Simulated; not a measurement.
# Where the states of 1T-PtS₂ monolayer stretched by 5 % lie

1T-PtS₂ monolayer stretched by 5 %, a = 3.720 Å in the plane. Calculated with the PBEsol functional (a plane-wave cutoff of 420 eV and 12 × 12 × 1 k-points). The curves are smoothed (Gaussian, σ = 0.15 eV). Zero is the top of the valence band. Much of the empty weight without a curve is what the projection leaves unassigned; the run counts them as Pt 6p, though other empty shells have a part in them.

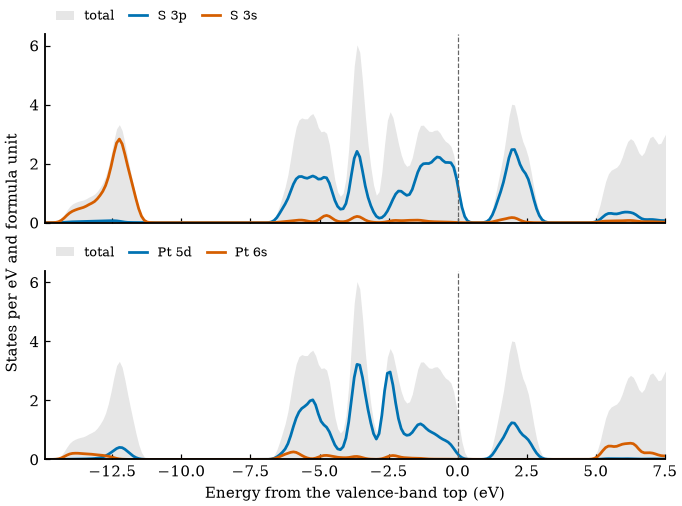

**Which shell makes up most of the top of the valence band?** Mostly S 3p (75 %) with Pt 5d (22 %), counted over the uppermost 1 eV.

**Which shell gives the states between −14.3 and −11.4 eV, and how many electrons per formula unit do they hold?** Mainly S 3s (81 %); 4 electrons.

**What are the lowest empty states made of?** Mostly S 3p (62 %) with Pt 5d (31 %), counted over 1.5 eV from the edge.

**Where in the plot is the highest peak of filled states, and what makes it?** Near −3.6 eV; a mix of Pt 5d (55 %) and S 3p (39 %).

PBEsol as a rule gives too small a gap. Spin–orbit coupling is left out; with Pt it would split and shift some states.

Measured cost: 3 s on 4 threads of Intel Xeon Platinum 8375C at 2.90GHz (Ice Lake), shared host (SCF, states at listed k-points and DOS, PBEsol, PtS2, 3 atoms, k-mesh 12×12×1, cutoff 420 eV).
